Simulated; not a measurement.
## CH₅N: single-point calculation

The run: single-point calculation of CH₅N. Method and program: RHF-CCSD(T), frozen core/def2-TZVPP.

The geometry comes from this level: PBE0-D4/def2-TZVP.

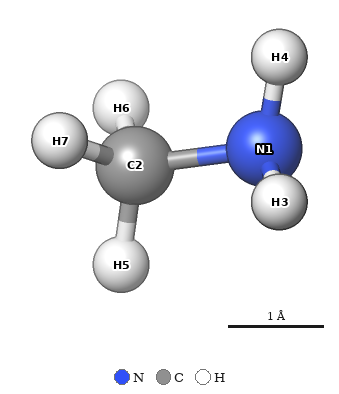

Figure 1. The input geometry (ball-and-stick view, seen at a tilt; atoms are numbered from 1 in the order of the input). Bond lengths as drawn: C–H 1.09 to 1.10 Å, C–N 1.45 Å and H–N 1.01 Å.

### The input
```yaml
crystal:
  periodic: [false, false, false]
  atoms:
    - {symbol: N, position_ang: [1.102861, 0.034735, 0.016221]}
    - {symbol: C, position_ang: [0.848290, -1.283556, 0.571983]}
    - {symbol: H, position_ang: [1.378496, -0.035355, -0.954854]}
    - {symbol: H, position_ang: [1.866107, 0.485500, 0.504221]}
    - {symbol: H, position_ang: [0.014276, -1.746203, 0.039385]}
    - {symbol: H, position_ang: [0.542821, -1.183464, 1.615980]}
    - {symbol: H, position_ang: [1.697219, -1.982012, 0.536699]}
basis:
  gaussian: {orbitals: def2-TZVPP}
correlation: {method: ccsd_t}
```

Command:
```bash
dft run in.yaml --threads 4 --pin off --events-out ev --progress --plain --max-ram 9574MiB
```

### Log
```
Functional definition: HF
  name "HF"
  cite "Fock, Z. Phys. 61, 126 (1930) doi:10.1007/BF01340294"
  parent pbe
  exchange = exact_x
  correlation = 0
759 factors; integrals over basis functions are off by at most 1.1e-3 eV
mean field evaluation 1: about -2590.0104 eV, gradient 3.0e1 eV
mean field evaluation 2: about -2590.0118 eV, gradient 3.0e1 eV
mean field evaluation 4: about -2592.0552 eV, gradient 2.6e0 eV
mean field evaluation 8: about -2592.0782 eV, gradient 1.5e-4 eV
mean field evaluation 16: about -2592.0771 eV, gradient 5.1e-1 eV
mean field -2592.07817908 eV, -95.2571161075 hartree, gradient 1.5e-6 eV, S^2 0.000000; 0 other end points of the search recorded, 0 dependent functions left out
2 core orbitals not correlated: weight in the atoms' cores, before any rotation towards them, 1.000 or more for the frozen orbitals, at most 0.000 for the correlated occupied ones
reference -2592.07817908 eV, -95.2571161075 hartree; 7, 7 occupied and 123, 123 virtual orbitals, 759 factors
second order -10.98059401 eV of doubles, -0.00000000 eV of singles
cycle   1  -11.35567641 eV  change   -3.8e-1 eV  update   5.7e-2
cycle   2  -11.61169505 eV  change   -2.6e-1 eV  update   1.6e-2
cycle   3  -11.64454634 eV  change   -3.3e-2 eV  update   5.6e-3
cycle   4  -11.64415682 eV  change    3.9e-4 eV  update   1.3e-3
cycle   5  -11.64452403 eV  change   -3.7e-4 eV  update   4.3e-4
cycle   6  -11.64460128 eV  change   -7.7e-5 eV  update   1.5e-4
cycle   7  -11.64457310 eV  change    2.8e-5 eV  update   6.0e-5
cycle   8  -11.64457651 eV  change   -3.4e-6 eV  update   2.7e-5
cycle   9  -11.64457220 eV  change    4.3e-6 eV  update   7.1e-6
perturbative correction -0.39875502 eV, -0.0146539765 hartree
Total energy: -2604.12150630 eV, -95.6997002194 hartree
```

### Summary

- outcome: converged
- total energy: −2604.1215 eV
- mean-field energy: −2592.0782 eV
- CCSD correlation: −11.6446 eV
- (T) correction: −0.3988 eV
- T1 diagnostic: 0.008
- SCF solution under orbital rotations: stable
- hardware: 4 threads of Arm Neoverse V2, 23 GiB of memory available, shared host
- wall time: 3.2 s (CPU time 12 s)
- peak memory: 0.69 GiB
